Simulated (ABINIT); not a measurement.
# Rb (Im-3m): phonons and their coupling to the electrons, part 3 of 5

Wanted: the coupling constant λ of Rb (Im-3m) at ambient pressure.

ABINIT 10.8.3; DFT PBEsol, scalar-relativistic, plane waves, PseudoDojo norm-conserving pseudopotentials.

So far. Step 3 (Relaxation): The volume changes by -1.6 % in this run and stands -1.6 % from the first cell. Step 4 (Self-consistent run for the response): The cell stands at -0.25 GPa: the relaxation ran with a smoothed and higher cutoff, and the difference is a stress of the finite basis. The relaxed cell has a = 5.575 Å (conventional setting).

The database entry behind the starting cell lists a temperature near 78 K, so it need not match the best structure at ambient conditions.

**7. Interpolated phonon bands**

anaddb transforms the dynamical matrices to force constants and back along the path; points of the mesh come back as solved, but for the sum rule and, in polar crystals, the LO-TO term at Γ; the rest is interpolation.

The input, anaddb.abi:

```
ddb_filepath "all_DDB"
output_file "anaddb.abo"
outdata_prefix "anaddb"
ifcflag 1
ngqpt 4 4 4
nqshft 1
q1shft 0.0 0.0 0.0
asr 1
chneut 0
dipdip 0
dipquad 0
quadquad 0
enunit 0
eivec 0
nph1l 62
qph1l 
    0.0 0.0 0.0 1.0
    0.05 -0.05 0.05 1.0
    0.1 -0.1 0.1 1.0
    0.15 -0.15 0.15 1.0
    0.2 -0.2 0.2 1.0
    0.25 -0.25 0.25 1.0
    0.3 -0.3 0.3 1.0
    0.35 -0.35 0.35 1.0
    0.4 -0.4 0.4 1.0
    0.45 -0.45 0.45 1.0
    0.5 -0.5 0.5 1.0
    0.45 -0.45 0.5 1.0
    0.4 -0.4 0.5 1.0
    0.35 -0.35 0.5 1.0
    0.3 -0.3 0.5 1.0
    0.25 -0.25 0.5 1.0
    0.2 -0.2 0.5 1.0
    0.15 -0.15 0.5 1.0
    0.1 -0.1 0.5 1.0
    0.05 -0.05 0.5 1.0
    0.0 0.0 0.5 1.0
    0.0 0.0 0.45 1.0
    0.0 0.0 0.4 1.0
    0.0 0.0 0.35 1.0
    0.0 0.0 0.3 1.0
    0.0 0.0 0.25 1.0
    0.0 0.0 0.2 1.0
    0.0 0.0 0.15 1.0
    0.0 0.0 0.1 1.0
    0.0 0.0 0.05 1.0
    0.0 0.0 0.0 1.0
    0.025 0.025 0.025 1.0
    0.05 0.05 0.05 1.0
    0.075 0.075 0.075 1.0
    0.1 0.1 0.1 1.0
    0.125 0.125 0.125 1.0
    0.15 0.15 0.15 1.0
    0.175 0.175 0.175 1.0
    0.2 0.2 0.2 1.0
    0.225 0.225 0.225 1.0
    0.25 0.25 0.25 1.0
    0.275 0.175 0.275 1.0
    0.3 0.1 0.3 1.0
    0.325 0.025 0.325 1.0
    0.35 -0.05 0.35 1.0
    0.375 -0.125 0.375 1.0
    0.4 -0.2 0.4 1.0
    0.425 -0.275 0.425 1.0
    0.45 -0.35 0.45 1.0
    0.475 -0.425 0.475 1.0
    0.5 -0.5 0.5 1.0
    0.25 0.25 0.25 1.0
    0.225 0.225 0.275 1.0
    0.2 0.2 0.3 1.0
    0.175 0.175 0.325 1.0
    0.15 0.15 0.35 1.0
    0.125 0.125 0.375 1.0
    0.1 0.1 0.4 1.0
    0.075 0.075 0.425 1.0
    0.05 0.05 0.45 1.0
    0.025 0.025 0.475 1.0
    0.0 0.0 0.5 1.0
```

The input, mrgddb.in:

```
all_DDB
merged
8
dfpt_gammao_DDB
dfpt_qo_DS1_DDB
dfpt_qo_DS2_DDB
dfpt_qo_DS3_DDB
dfpt_qo_DS4_DDB
dfpt_qo_DS5_DDB
dfpt_qo_DS6_DDB
dfpt_qo_DS7_DDB
```

Launch:

```bash
$ mrgddb < mrgddb.in > mrgddb.log
$ OMP_NUM_THREADS=1 anaddb anaddb.abi > anaddb.log
```

Numbers of over 12 decimals in the logs are rounded to 6 here.

anaddb.abo, the main output file:

```text
[banners, grids, parts of the stress and lines that vanish by symmetry left out]
-outvars_anaddb: echo values of input variables ----------------------

 Flags :
[...]
Phonon wavevector (reduced coordinates) :  0.00000  0.00000  0.00000
 Phonon energies in Hartree :
[...]
Phonon frequencies in cm-1    :
-  0.000000E+00  0.000000E+00  0.000000E+00
[...]
Phonon wavevector (reduced coordinates) :  0.05000 -0.05000  0.05000
 Phonon energies in Hartree :
[...]
Phonon frequencies in cm-1    :
-  6.674520E+00  6.674520E+00  8.290230E+00
[...]
Phonon wavevector (reduced coordinates) :  0.10000 -0.10000  0.10000
 Phonon energies in Hartree :
[...]
Phonon frequencies in cm-1    :
-  1.331405E+01  1.331405E+01  1.616397E+01
[...]
Phonon wavevector (reduced coordinates) :  0.15000 -0.15000  0.15000
 Phonon energies in Hartree :
[...]
Phonon frequencies in cm-1    :
-  1.980597E+01  1.980597E+01  2.326446E+01
  Phonon wavevector (reduced coordinates) :  0.20000 -0.20000  0.20000
 Phonon energies in Hartree :
[...]
Phonon frequencies in cm-1    :
-  2.595492E+01  2.595492E+01  2.935771E+01
  Phonon wavevector (reduced coordinates) :  0.25000 -0.25000  0.25000
 Phonon energies in Hartree :
[...]
Phonon frequencies in cm-1    :
-  3.154461E+01  3.154461E+01  3.437571E+01
  Phonon wavevector (reduced coordinates) :  0.30000 -0.30000  0.30000
 Phonon energies in Hartree :
[...]
Phonon frequencies in cm-1    :
-  3.639885E+01  3.639885E+01  3.839815E+01
  Phonon wavevector (reduced coordinates) :  0.35000 -0.35000  0.35000
 Phonon energies in Hartree :
[...]
Phonon frequencies in cm-1    :
-  4.038803E+01  4.038803E+01  4.155624E+01
  Phonon wavevector (reduced coordinates) :  0.40000 -0.40000  0.40000
 Phonon energies in Hartree :
[...]
Phonon frequencies in cm-1    :
-  4.339207E+01  4.339207E+01  4.391135E+01
  Phonon wavevector (reduced coordinates) :  0.45000 -0.45000  0.45000
 Phonon energies in Hartree :
[...]
Phonon frequencies in cm-1    :
-  4.527669E+01  4.527669E+01  4.540474E+01
  Phonon wavevector (reduced coordinates) :  0.50000 -0.50000  0.50000
 Phonon energies in Hartree :
[...]
Phonon frequencies in cm-1    :
-  4.592146E+01  4.592146E+01  4.592146E+01
  Phonon wavevector (reduced coordinates) :  0.45000 -0.45000  0.50000
 Phonon energies in Hartree :
[...]
Phonon frequencies in cm-1    :
-  4.528031E+01  4.559913E+01  4.598049E+01
  Phonon wavevector (reduced coordinates) :  0.40000 -0.40000  0.50000
 Phonon energies in Hartree :
[...]
Phonon frequencies in cm-1    :
-  4.339695E+01  4.465920E+01  4.615952E+01
  Phonon wavevector (reduced coordinates) :  0.35000 -0.35000  0.50000
 Phonon energies in Hartree :
[...]
Phonon frequencies in cm-1    :
-  4.038621E+01  4.317788E+01  4.646018E+01
[...]
Phonon wavevector (reduced coordinates) :  0.17500  0.17500  0.32500
 Phonon energies in Hartree :
[...]
Phonon frequencies in cm-1    :
-  2.822744E+01  3.576605E+01  4.323385E+01
  Phonon wavevector (reduced coordinates) :  0.15000  0.15000  0.35000
 Phonon energies in Hartree :
[...]
Phonon frequencies in cm-1    :
-  2.503760E+01  3.502966E+01  4.485879E+01
  Phonon wavevector (reduced coordinates) :  0.12500  0.12500  0.37500
 Phonon energies in Hartree :
[...]
Phonon frequencies in cm-1    :
-  2.175702E+01  3.416110E+01  4.621753E+01
  Phonon wavevector (reduced coordinates) :  0.10000  0.10000  0.40000
 Phonon energies in Hartree :
[...]
Phonon frequencies in cm-1    :
-  1.846338E+01  3.323344E+01  4.731453E+01
  Phonon wavevector (reduced coordinates) :  0.07500  0.07500  0.42500
 Phonon energies in Hartree :
[...]
Phonon frequencies in cm-1    :
-  1.528001E+01  3.234165E+01  4.815650E+01
  Phonon wavevector (reduced coordinates) :  0.05000  0.05000  0.45000
 Phonon energies in Hartree :
[...]
Phonon frequencies in cm-1    :
-  1.242417E+01  3.159382E+01  4.875094E+01
  Phonon wavevector (reduced coordinates) :  0.02500  0.02500  0.47500
 Phonon energies in Hartree :
[...]
Phonon frequencies in cm-1    :
-  1.029175E+01  3.109368E+01  4.910451E+01
  Phonon wavevector (reduced coordinates) :  0.00000  0.00000  0.50000
 Phonon energies in Hartree :
[...]
Phonon frequencies in cm-1    :
-  9.466306E+00  3.091755E+01  4.922183E+01
-
```

Elapsed: 0.62 s, on 1 thread of AMD EPYC 9R45, shared host.

This step gave:

| Property | Result |
| --- | --- |
| lowest frequency on the path | 0 cm⁻¹ |

Anaddb. The phonon branches at the labelled points (cm⁻¹):

```csv
point,branch 1,branch 2,branch 3
Γ,0,0,0
H,46,46,46
N,10,31,49
Γ,0,0,0
P,37,37,37
H,46,46,46
jump to P,37,37,37
N,10,31,49
```

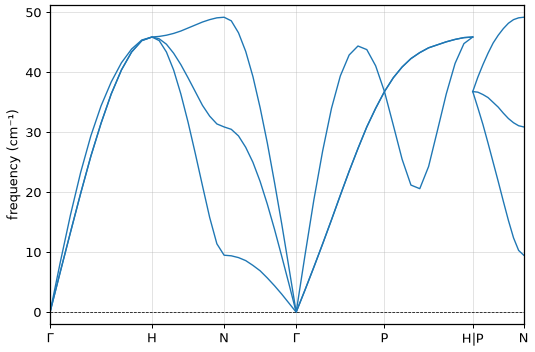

Phonon branches along the path.

All branches are real along the path.

**8. Sums over the zone**

Sums over the zone need many more wavevectors than were solved, so the interpolation is sampled on a dense mesh.

The input, anaddb.abi:

```
ddb_filepath "all_DDB"
output_file "anaddb.abo"
outdata_prefix "anaddb"
ifcflag 1
ngqpt 4 4 4
nqshft 1
q1shft 0.0 0.0 0.0
asr 1
chneut 0
dipdip 0
dipquad 0
quadquad 0
prtdos 2
ng2qpt 11 11 11
dosdeltae 4.5563e-06
ntemper 11
temperinc 100.0
tempermin 0.0
```

Launch:

```bash
$ OMP_NUM_THREADS=1 anaddb anaddb.abi > anaddb.log
```

anaddb.abo, the main output file:

```text
[banners, grids, parts of the stress and lines that vanish by symmetry left out]
-outvars_anaddb: echo values of input variables ----------------------

 Flags :
     ifcflag         1
 Miscellaneous information :
         asr         1
      chneut         0
 Interatomic Force Constants Inputs :
      dipdip         0
     dipquad         0
    quadquad         0
      ifcana         0
      ifcout         0
 Description of grid 1 :
        brav         1
       ngqpt         4         4         4
      nqshft         1
      q1shft
                     0.00000000E+00  0.00000000E+00  0.00000000E+00
 Phonon DOS information :
   dosdeltae  4.55630000E-06
    dossmear  4.55633525E-06
 Description of grid 2 (Fourier interp. or BZ sampling):
      ng2qpt        11        11        11
      ngrids         4
      q2shft         0.00000000E+00  0.00000000E+00  0.00000000E+00

================================================================================

 read the DDB information and perform some checks

  ==== Info on the Cryst% object ====
 Real(R)+Recip(G) space primitive vectors, cartesian coordinates (Bohr,Bohr^-1):
 R(1)= -5.2672699  5.2672699  5.2672699  G(1)=  0.0000000  0.0949258  0.0949258
 R(2)=  5.2672699 -5.2672699  5.2672699  G(2)=  0.0949258  0.0000000  0.0949258
 R(3)=  5.2672699  5.2672699 -5.2672699  G(3)=  0.0949258  0.0949258  0.0000000
 Unit cell volume ucvol=  5.8454332E+02 bohr^3
 Angles (23,13,12)=  1.09471221E+02  1.09471221E+02  1.09471221E+02 degrees
 Time-reversal symmetry is present
 Reduced atomic positions [iatom, xred, symbol]:
    1)    0.0000000  0.0000000  0.0000000  Rb

 DDB file with 8 blocks has been read.

================================================================================

 Calculation of the interatomic forces

       Homogeneous q point set in the B.Z.
 Grid q points  :       64
  1)   0.00000000E+00  0.00000000E+00  0.00000000E+00
  2)   2.50000000E-01  0.00000000E+00  0.00000000E+00
  3)   5.00000000E-01  0.00000000E+00  0.00000000E+00
  4)  -2.50000000E-01  0.00000000E+00  0.00000000E+00
  5)   0.00000000E+00  2.50000000E-01  0.00000000E+00
  6)   2.50000000E-01  2.50000000E-01  0.00000000E+00
  7)   5.00000000E-01  2.50000000E-01  0.00000000E+00
  8)  -2.50000000E-01  2.50000000E-01  0.00000000E+00
  9)   0.00000000E+00  5.00000000E-01  0.00000000E+00
 10)   2.50000000E-01  5.00000000E-01  0.00000000E+00
 11)   5.00000000E-01  5.00000000E-01  0.00000000E+00
 12)  -2.50000000E-01  5.00000000E-01  0.00000000E+00
 13)   0.00000000E+00 -2.50000000E-01  0.00000000E+00
 14)   2.50000000E-01 -2.50000000E-01  0.00000000E+00
[...]
58)   2.50000000E-01  5.00000000E-01 -2.50000000E-01
 59)   5.00000000E-01  5.00000000E-01 -2.50000000E-01
 60)  -2.50000000E-01  5.00000000E-01 -2.50000000E-01
 61)   0.00000000E+00 -2.50000000E-01 -2.50000000E-01
 62)   2.50000000E-01 -2.50000000E-01 -2.50000000E-01
 63)   5.00000000E-01 -2.50000000E-01 -2.50000000E-01
 64)  -2.50000000E-01 -2.50000000E-01 -2.50000000E-01

 The interatomic forces have been obtained

================================================================================

 Calculation of phonon density of states

 Average speed of sound partial sums:     0.4807283597E-03 (at units)
-                                   =           1.0517 [km/s]

 Debye frequency from partial sums:     0.2241013635E-03 (Ha)
-                                 =     0.1474516138E+01 (THz)
-Debye temperature from partial sums:     0.7076561362E+02 (K)

 Average speed of sound:     0.2892452345E-03 (at units)
-                      =           0.6328 [km/s]

 Debye frequency from DOS:     0.1348375858E-03 (Ha)
-                        =     0.8871886951E+00 (THz)
-Debye temperature from DOS:     0.4257834200E+02 (K)

-
```

Run time: 0.62 s. Hardware: 1 thread.

This step gave:

```yaml
share_of_modes_beyond_3i_cm_minus1_on_the_dense_interpolated_mesh: 0
zero_point_energy_per_atom: 5.88 meV
heat_capacity_at_300_k: 24.89 J/(mol atoms K)
vibrational_entropy_at_300_k: 74.11 J/(mol atoms K)
```

The phonon density of states has structure finer than the step of the table below, so its rows give means over 5 cm⁻¹, whole bins alone (the curve runs from -30 to 79 cm⁻¹). Peaks (cm⁻¹: height): 32.0: 0.0923, 46.0: 0.220.

Tetrahedra. Table of phonon density of states by wavenumber; means over each step:

```csv
wavenumber (cm⁻¹),phonon density of states (1/cm⁻¹/cell)
-5,0
0,2.6e-4
5,0.00380
10,0.0259
15,0.0570
20,0.0727
25,0.0592
30,0.0761
35,0.0856
40,0.0720
45,0.134
50,0.0131
55,0
```

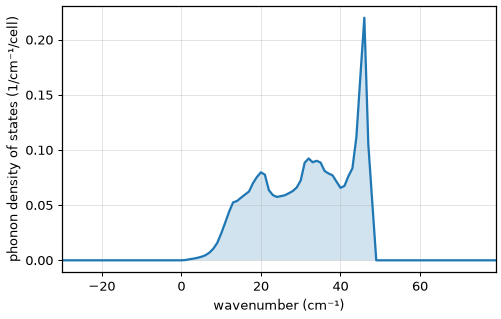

Phonon density of states, plotted against wavenumber.

Harmonic thermodynamic functions per atom, summed over the density of states scaled to three modes an atom; melting is ignored. Thermodynamic functions:

```csv
T (K),F_vib (meV/atom),S (J/mol-atom/K),C_V (J/mol-atom/K)
0,5.88,0,0
50,-1.8,30.33,23.12
100,-22.27,46.91,24.47
200,-80.76,64.03,24.82
300,-152.7,74.11,24.89
400,-233.4,81.27,24.91
500,-320.6,86.83,24.92
600,-413,91.37,24.93
700,-509.8,95.22,24.93
800,-610.2,98.55,24.94
900,-713.9,101.5,24.94
1000,-820.5,104.1,24.94
```

At 300 K the heat capacity has reached 100 % of the Dulong-Petit value.

**9. Levels on a dense mesh**

The coupling is a sum over pairs of states at the Fermi level and needs a much denser mesh than the density does.

The input, nscf.abi:

```
# bands on a dense mesh
iscf -2
getden_filepath "gso_DEN"
tolwfr 1.0d-16
nbdbuf 2
prtwf 1

# basis, mesh and filling
ecut 19.0
ngkpt 16 16 16
nshiftk 1
shiftk 0.0 0.0 0.0
istwfk *1
occopt 7
tsmear 0.01
nband 10
nstep 100
diemac 1000000.0
prtebands 0
prtgsr 0

# cell and atoms
acell 9.123179014 9.123179014 9.123179014
rprim 
    -0.5773502692 0.5773502692 0.5773502692
    0.5773502692 -0.5773502692 0.5773502692
    0.5773502692 0.5773502692 -0.5773502692
ntypat 1
znucl 37
natom 1
typat 1
xred 
    0.0 0.0 0.0
pp_dirpath "./pseudo"
pseudos "Rb.upf"
```

Launch:

```bash
$ OMP_NUM_THREADS=1 mpirun -n 4 abinit nscf.abi > nscf.log
```

nscf.abo, the main output file:

```text
[banners, grids, parts of the stress and lines that vanish by symmetry left out]
- input  file    -> nscf.abi
- output file    -> nscf.abo
- root for input  files -> nscfi
[...]
Symmetries : space group Im -3 m (#229); Bravais cI (body-center cubic)
[...]
mpw =        2344          nfft =       46656          nkpt =         145
[...]
== DATASET  1 ==================================================================
[...]
cutoff_energies: {ecut:  19.0, pawecutdg:  -1.0, }
[...]
-outvars: echo values of variables after computation
            acell      9.1231790140E+00  9.1231790140E+00  9.1231790140E+00 Bohr
================================================================================
```

The job ended after 11 s (4 MPI ranks; 42 s of CPU time).

(Part 3 of 5 ends here.)

[Host names and launcher messages were left out of these logs when they were recorded.]

[Logs are printed without paths, hosts, clocks, repeated set-up lines and the standing remarks that a program may print on its own settings, such as how far it seeks lower states.]

[Hosts, paths, dates, database ids (printed as entryN), source tags and the programs' standing remarks are cut or masked in the printed files.]
